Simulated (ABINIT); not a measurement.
# BeSe: optical spectrum from first principles

Wanted: where BeSe starts to absorb, how strongly, and its refractive index. The cell comes from an older database entry, whose edges can differ from later determinations, mostly by under a per cent.

Main program and level: ABINIT 10.8.3; DFT, PBE, plane waves with norm-conserving potentials (PseudoDojo 0.4.1), scalar-relativistic, independent-particle linear optical response without local fields.

The database entry behind the starting cell differs from later determinations by our own check (about 1.3 % short), so it need not match the best structure at ambient conditions.

### Step 1. The structure

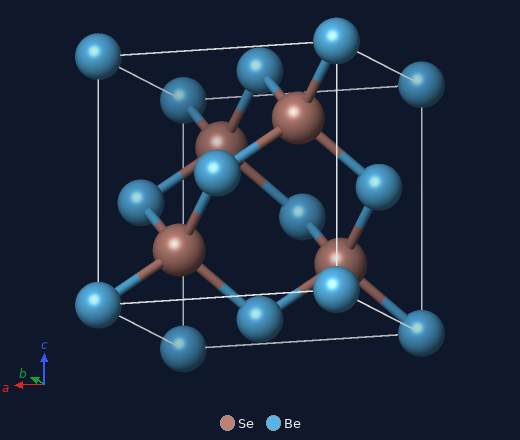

The cell as given, from a free direction (selenium pink, beryllium blue). This picture shows the conventional cell, with its axes. Bonds to atoms that aren't drawn are left out. Some periodic images of atoms are drawn too.

Coordinates:

```cif
data_structure
_symmetry_space_group_name_H-M 'F-43m'
_symmetry_Int_Tables_number 216
_cell_length_a 5.0700
_cell_length_b 5.0700
_cell_length_c 5.0700
_cell_angle_alpha 90.000
_cell_angle_beta 90.000
_cell_angle_gamma 90.000
_cell_volume 130.32
loop_
_atom_site_label
_atom_site_type_symbol
_atom_site_symmetry_multiplicity
_atom_site_Wyckoff_symbol
_atom_site_fract_x
_atom_site_fract_y
_atom_site_fract_z
_atom_site_occupancy
Se1 Se 4 c 0.25000 0.25000 0.25000 1
Be1 Be 4 a 0.00000 0.00000 0.00000 1
```

### Step 2. Ground state, bands and velocity matrix elements

The self-consistent density comes first; it also tells whether there is a gap, which decides the occupations and the need for a Drude term.

This step: DFT, PBE, plane waves with norm-conserving potentials (PseudoDojo 0.4.1), scalar-relativistic, ground state, bands at fixed density and velocity matrix elements (ABINIT 10.8.3).

File run.abi:

```
# ground state, bands on a dense mesh, and the derivatives d/dk of the wave functions
ndtset 3

ngkpt1 8 8 8
shiftk1 0.0 0.0 0.0
tolvrs1 1.0d-12
nband1 14
prtden1 1

iscf2 -2
getden2 1
ngkpt2 11 11 11
shiftk2 0.0 0.0 0.0
kptopt2 1
nband2 26
nbdbuf2 4
tolwfr2 1.0d-14

optdriver3 8
wfk_task3 "wfk_ddk"
prtevk3 1
getwfk3 2
getden3 1
iscf3 -2
ngkpt3 11 11 11
shiftk3 0.0 0.0 0.0
kptopt3 1
nband3 26

nshiftk 1
occopt 3
tsmear 0.001837
ecut 45.0
nstep 80
iomode 3
chksymbreak 0
chkprim 0
chksymtnons 0
acell 3*1.0 Angstrom
rprim
  0.000000000000 2.535000000000 2.535000000000
  2.535000000000 0.000000000000 2.535000000000
  2.535000000000 2.535000000000 0.000000000000
natom 2
ntypat 2
znucl 34 4
typat 1 2
xred
  0.750000000000 0.750000000000 0.750000000000
  0.000000000000 0.000000000000 0.000000000000
pseudos "Se.upf, Be.upf"
```

The run is started by

```console
> mpirun -n 4 abinit run.abi
```

Numbers of over 12 decimals in the logs are rounded to 6 here.

Output:

```text
DATASET    1 : space group F-4 3 m (#216); Bravais cF (face-center cubic)
 DATASET    2 : space group F-4 3 m (#216); Bravais cF (face-center cubic)
 DATASET    3 : space group F-4 3 m (#216); Bravais cF (face-center cubic)
            ngfft          45      45      45
                         0.04688    0.04688    0.04688    0.04688    0.04688    0.02344
                         0.01172    0.04688    0.04688    0.04688    0.02344    0.01172
                         0.04688    0.02344    0.00586    0.04688    0.09375    0.04688
                         0.04688    0.09375    0.04688    0.02344    0.01172
                         0.00451    0.01803    0.01803    0.01803    0.01803    0.01803
                         0.01803    0.01803    0.01803    0.00902    0.00451    0.01803
                         0.01803    0.01803    0.01803    0.01803    0.01803    0.00902
                         0.00451    0.01803    0.01803    0.01803    0.01803    0.00902
                         0.00451    0.01803    0.01803    0.00902    0.00451    0.00902
                         0.01803    0.03606    0.03606    0.03606    0.01803    0.03606
                         0.03606    0.03606    0.03606    0.01803    0.01803    0.03606
                         0.00451    0.01803    0.01803    0.01803    0.01803    0.01803
                         0.01803    0.01803    0.01803    0.00902    0.00451    0.01803
                         0.01803    0.01803    0.01803    0.01803    0.01803    0.00902
                         0.00451    0.01803    0.01803    0.01803    0.01803    0.00902
                         0.00451    0.01803    0.01803    0.00902    0.00451    0.00902
                         0.01803    0.03606    0.03606    0.03606    0.01803    0.03606
[...]
== DATASET  1 ==================================================================
 Real(R)+Recip(G) space primitive vectors, cartesian coordinates (Bohr,Bohr^-1):
 R(1)=  0.0000000  4.7904557  4.7904557  G(1)= -0.1043742  0.1043742  0.1043742
 R(2)=  4.7904557  0.0000000  4.7904557  G(2)=  0.1043742 -0.1043742  0.1043742
 R(3)=  4.7904557  4.7904557  0.0000000  G(3)=  0.1043742  0.1043742 -0.1043742
 Unit cell volume ucvol=  2.1986722E+02 bohr^3
 Angles (23,13,12)=  6.00000000E+01  6.00000000E+01  6.00000000E+01 degrees
 getcut: wavevector=  0.0000  0.0000  0.0000  ngfft=  45  45  45
     iter   Etot(hartree)      deltaE(h)  residm     vres2
 ETOT  1  -134.94803841187    -1.349E+02 1.857E+00 2.533E+01
 ETOT  2  -135.24778530640    -2.997E-01 1.778E-02 9.163E+00
 ETOT  3  -135.24851009917    -7.248E-04 8.028E-02 2.106E-01
 ETOT  4  -135.24852100268    -1.090E-05 3.181E-03 2.123E-02
 ETOT  5  -135.24852283701    -1.834E-06 1.627E-03 7.576E-05
 ETOT  6  -135.24852283917    -2.164E-09 1.831E-04 7.385E-06
 ETOT  7  -135.24852283949    -3.219E-10 2.300E-04 7.512E-07
 ETOT  8  -135.24852283952    -2.166E-11 2.415E-05 9.782E-09
 ETOT  9  -135.24852283952     5.116E-13 2.562E-05 4.694E-11
 ETOT 10  -135.24852283952    -5.969E-13 2.158E-06 2.845E-13
 At SCF step   10       vres2   =  2.84E-13 < tolvrs=  1.00E-12 =>converged.
 Cartesian components of stress tensor (hartree/bohr^3)
  sigma(1 1)= -1.87708286E-04  sigma(3 2)=  0.00000000E+00
  sigma(2 2)= -1.87708286E-04  sigma(3 1)=  0.00000000E+00
  sigma(3 3)= -1.87708286E-04  sigma(2 1)=  0.00000000E+00
 Mean square residual over all n,k,spin=   60.191E-10; max=  21.582E-07
 Fermi (or HOMO) energy (hartree) =   0.19761   Average Vxc (hartree)=  -0.37764
 Eigenvalues (hartree) for nkpt=  29  k points:
 kpt#   1, nband= 14, wtk=  0.00195, kpt=  0.0000  0.0000  0.0000 (reduced coord)
  -3.50850   -1.57105   -1.57105   -1.57105   -1.57077   -1.57077   -0.36728    0.15048
[...]
2.00000    2.00000    2.00000    2.00000    2.00000    2.00000    2.00000    2.00000
[...]
kinetic             :  8.70953016983778E+01
hartree             :  3.81713584746665E+01
xc                  : -2.66866879245608E+01
Ewald energy        : -7.04385117318806E+01
psp_core            :  2.96825474169109E+00
local_psp           : -1.04455766544865E+02
non_local_psp       : -6.19024715529450E+01
internal            : -1.35248522839516E+02
'-kT*entropy'       : -9.61290248954050E-15
total_energy        : -1.35248522839516E+02
total_energy_eV     : -3.68029979418445E+03
 Cartesian components of stress tensor (hartree/bohr^3)
  sigma(1 1)= -1.87708286E-04  sigma(3 2)=  0.00000000E+00
  sigma(2 2)= -1.87708286E-04  sigma(3 1)=  0.00000000E+00
  sigma(3 3)= -1.87708286E-04  sigma(2 1)=  0.00000000E+00
-Cartesian components of stress tensor (GPa)         [Pressure=  5.5226E+00 GPa]
== DATASET  2 ==================================================================
 Real(R)+Recip(G) space primitive vectors, cartesian coordinates (Bohr,Bohr^-1):
 R(1)=  0.0000000  4.7904557  4.7904557  G(1)= -0.1043742  0.1043742  0.1043742
 R(2)=  4.7904557  0.0000000  4.7904557  G(2)=  0.1043742 -0.1043742  0.1043742
 R(3)=  4.7904557  4.7904557  0.0000000  G(3)=  0.1043742  0.1043742 -0.1043742
 Unit cell volume ucvol=  2.1986722E+02 bohr^3
 Angles (23,13,12)=  6.00000000E+01  6.00000000E+01  6.00000000E+01 degrees
 getcut: wavevector=  0.0000  0.0000  0.0000  ngfft=  45  45  45
 Mean square residual over all n,k,spin=   46.914E-16; max=  99.685E-16
 Eigenvalues (hartree) for nkpt=  56  k points:
 kpt#   1, nband= 26, wtk=  0.00075, kpt=  0.0000  0.0000  0.0000 (reduced coord)
  -3.50850   -1.57105   -1.57105   -1.57105   -1.57077   -1.57077   -0.36728    0.15048
   0.15048    0.15048    0.32310    0.33512    0.33512    0.33512    0.60332    0.61792
   0.61792    0.69316    0.69316    0.69316    0.85650    1.21085    1.21085    1.21085
== DATASET  3 ==================================================================
            ngfft          45      45      45
[...]
0.04688    0.09375    0.04688    0.02344    0.01172
[...]
0.03606    0.03606    0.03606    0.01803    0.01803    0.03606
                         0.00451    0.01803    0.01803    0.01803    0.01803    0.01803
                         0.01803    0.01803    0.01803    0.00902    0.00451    0.01803
                         0.01803    0.01803    0.01803    0.01803    0.01803    0.00902
                         0.00451    0.01803    0.01803    0.01803    0.01803    0.00902
                         0.00451    0.01803    0.01803    0.00902    0.00451    0.00902
                         0.01803    0.03606    0.03606    0.03606    0.01803    0.03606
                         0.03606    0.03606    0.03606    0.01803    0.01803    0.03606
[shortened to cell, iterations, levels, energies and stress; the echo of variables, forces, comments, warnings and credits are left out]
```

The job ended after 58 s (4 MPI ranks of Intel Xeon at 2.70GHz, shared host; peak memory 0.11 GiB).

Numbers from this step:

| Item | Value |
| --- | --- |
| total energy | -135.2 Ha |
| gap on the k-mesh | 2.592 eV |
| direct gap on the mesh | 4.697 eV |

There is a gap, 2.59 eV on this mesh (points off the mesh can give less), so no carriers' term is needed.

### Step 3. Optical response

The spectrum is a sum over vertical transitions between filled and empty bands at the fixed density, so many empty bands are needed.

This step: DFT, PBE, plane waves with norm-conserving potentials (PseudoDojo 0.4.1), scalar-relativistic, independent-particle linear optical response without local fields (ABINIT 10.8.3).

File optic.abi:

```
&FILES
 ddkfile_1 = 'runo_DS3_1_EVK.nc',
 ddkfile_2 = 'runo_DS3_2_EVK.nc',
 ddkfile_3 = 'runo_DS3_3_EVK.nc',
 wfkfile = 'runo_DS2_WFK.nc'
/
&PARAMETERS
 broadening = 0.001470,
 domega = 0.0014700,
 maxomega = 0.58799,
 scissor = 0.0,
 tolerance = 0.002,
 nband_sum = 22
/
&COMPUTATIONS
 num_lin_comp = 1,
 lin_comp = 11,
 num_nonlin_comp = 0,
 num_linel_comp = 0,
 num_nonlin2_comp = 0
/
```

The run is started by

```console
> optic optic.abi
```

Output:

```text

 OPTIC has originally been developed by
 S. Sharma, J. K. Dewhurst and C. Ambrosch-Draxl, Phys. Rev. B 67, 165332 (2003), and
 S. Sharma and C. Ambrosch-Draxl, Physica Scripta T 109 (2004).

 rprimd(bohr)      =   0.00000   4.79046   4.79046
                       4.79046   0.00000   4.79046
                       4.79046   4.79046   0.00000
 natom             =       2
 nkpt,mband        =      56      26
 ecut              =  45.00000 Ha
 newocc: new Fermi energy is       0.195525 , with nelect=     20.000000, Number of bisection calls: 8
 Fermi level: 5.3205  (eV)

 fermie            =   0.19552 Ha   5.32049 eV
 Scissor shift     =   0.00000 Ha
 Tolerance on closeness to singularities     =   0.00200 Ha
 Smearing factor      =   0.00147 Ha
 Will use the antiresonant approximation (meaning that the antiresonant terms are neglected)
 Will not perform the bands decomposition
 linear coeffs to be calculated :
 11
 non-linear coeffs to be calculated :

 electronic part of electro-optic coeffs to be calculated :

 non-linear coeffs (V2) to be calculated :

 linear optic matrix elements will be printed :0
 optic : Call pmat2cart
 No scissor shift to be applied. Returning to main optic routine.
 optic : Call linopt
  linopt            1           1
 calculated the component:           1           1   of dielectric function
  with broadening:         (0.000000,1.46999999999999995E-003)
 and scissors shift:   0.000000
 energy window:   128.420053      eV   4.719350      Ha
 optic : Call nlinopt
 optic : Call linelop
 optic : Call nonlinopt

================================================================================

 Calculation completed.
-
program: optic
version: 10.8.3
start_datetime:
end_datetime:
overall_cpu_time:           0.2
overall_wall_time:           0.2
mpi_procs: 1
omp_threads: 1
...
```

Elapsed: 0.84 s, on 1 thread; peak memory 0.05 GiB.

Numbers from this step:

| Item | Value |
| --- | --- |
| electronic dielectric constant ε∞, mean over x, y and z (by symmetry where fewer were run) | 6.434 |

The Im ε, E ∥ x has structure finer than the step of the table below, so its rows give means over 0.5 eV, whole bins alone (the curve runs from 0.0400 to 15.9 eV). Peaks (eV: height): 5.44: 17.2, 5.72: 14.6, 6.16: 32.1, 6.32: 28.7, 6.72: 16.6, 7.08: 24.7, 7.32: 17.9.

Sum at mesh points, not converged in k; values under the direct gap are tails of Lorentzian lines. The Im ε, E ∥ x by photon energy; means over each step:

```tsv
photon energy (eV)	Im ε, E ∥ x
0.5	0.00493
1.0	0.0103
1.5	0.0165
2.0	0.0243
2.5	0.0349
3.0	0.0507
3.5	0.0773
4.0	0.132
4.5	0.461
5.0	3.83
5.5	12.0
6.0	20.3
6.5	16.5
7.0	16.7
7.5	11.1
8.0	7.12
8.5	4.32
9.0	4.95
9.5	4.92
10.0	2.57
10.5	1.18
11.0	1.87
11.5	2.01
12.0	1.69
12.5	1.31
13.0	1.06
13.5	1.23
14.0	0.718
14.5	0.615
15.0	0.723
15.5	0.694
```

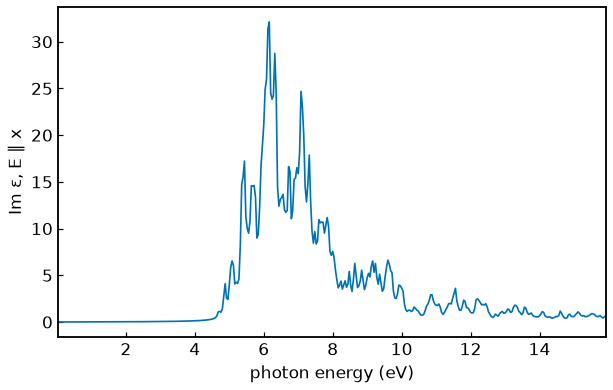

Im ε, E ∥ x against photon energy.

The reflectivity at normal incidence, E ∥ x has structure finer than the step of the table below, so its rows give means over 0.5 eV, whole bins alone (the curve runs from 0.0400 to 15.9 eV). Peaks (eV: height): 7.36: 67.8, 8.12: 72.6, 9.76: 71.9, 10.12: 81.9, 10.56: 76.2, 11.16: 68.5, 12.60: 76.8.

Sum at mesh points, not converged in k. Table of reflectivity at normal incidence, E ∥ x by photon energy; means over each step:

```tsv
photon energy (eV)	reflectivity at normal incidence, E ∥ x (%)
0.5	19.0
1.0	19.2
1.5	19.7
2.0	20.3
2.5	21.2
3.0	22.5
3.5	24.3
4.0	26.8
4.5	31.1
5.0	37.0
5.5	43.1
6.0	49.6
6.5	51.5
7.0	51.8
7.5	58.2
8.0	64.9
8.5	53.7
9.0	45.9
9.5	52.5
10.0	69.5
10.5	65.4
11.0	52.1
11.5	43.3
12.0	46.9
12.5	60.6
13.0	45.1
13.5	50.0
14.0	57.4
14.5	51.8
15.0	40.9
15.5	42.8
```

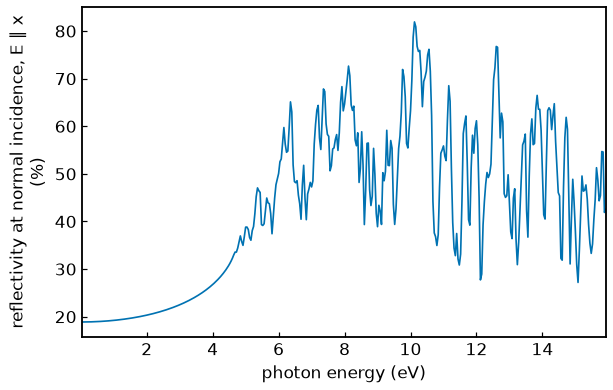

Reflectivity at normal incidence, E ∥ x against photon energy.

The loss function −Im 1/ε at q → 0, E ∥ x has structure finer than the step of the table below, so its rows give means over 1 eV, whole bins alone (the curve runs from 0.0400 to 15.9 eV). Peaks (eV: height): 14.0: 0.660, 14.6: 1.10, 14.8: 1.11, 15.0: 1.11, 15.4: 1.02, 15.7: 0.807, 15.9: 1.06.

Sum at mesh points, not converged in k; values under the direct gap are tails of Lorentzian lines. The loss function −Im 1/ε at q → 0, E ∥ x by energy loss; means over each step:

```tsv
energy loss (eV)	loss function −Im 1/ε at q → 0, E ∥ x
1	2.4e-4
2	5.0e-4
3	8.2e-4
4	0.00138
5	0.0140
6	0.0365
7	0.0627
8	0.0863
9	0.152
10	0.107
11	0.294
12	0.282
13	0.380
14	0.433
15	0.798
```

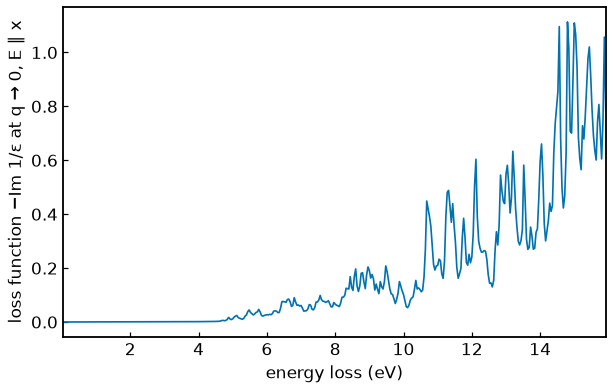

Loss function −Im 1/ε at q → 0, E ∥ x against energy loss.

From ε follow the optical constants at some laser and lamp lines:

```tsv
wavelength (nm)	n	k	R (%)	1/α
1550	2.55	0.002	19.1	78 µm
1064	2.57	0.002	19.3	36 µm
800	2.60	0.003	19.7	19 µm
405	2.82	0.009	22.7	3.4 µm
365	2.91	0.012	23.8	2.4 µm
248	4.25	0.461	38.8	43 nm
193	2.12	3.129	56.4	4.9 nm
```

Below the direct gap, k and the depth come from the tails of the Lorentzian lines, not from transitions.

Rows near the edge hang on the gap, which this functional as a rule makes too small, and phonon-assisted absorption is left out.

### Step 4. Summary of results

- electronic dielectric constant ε∞, mean over x, y and z (by symmetry where fewer were run) (independent particles): 6.43

What this shows: At this level (PBE, independent particles) BeSe has ε∞ = 6.43 and n = 2.55 at 1550 nm. On the mesh the gap is 2.59 eV and the least direct gap 4.70 eV, so on this mesh the band edges lie at different points. Excitons and phonon-assisted transitions are missing, and so are local fields; PBE gaps are as a rule too small, which pulls the onset down and ε∞ up. The sum runs over mesh points 0.20 Å⁻¹ apart with no interpolation, so peaks are partly noise of the mesh and static values carry its error.

[Logs are printed without paths, hosts, clocks, repeated set-up lines and the standing remarks that a program may print on its own settings, such as how far it seeks lower states.]

[Hosts, paths, dates, database ids (printed as entryN), source tags and the programs' standing remarks are cut or masked in the printed files.]
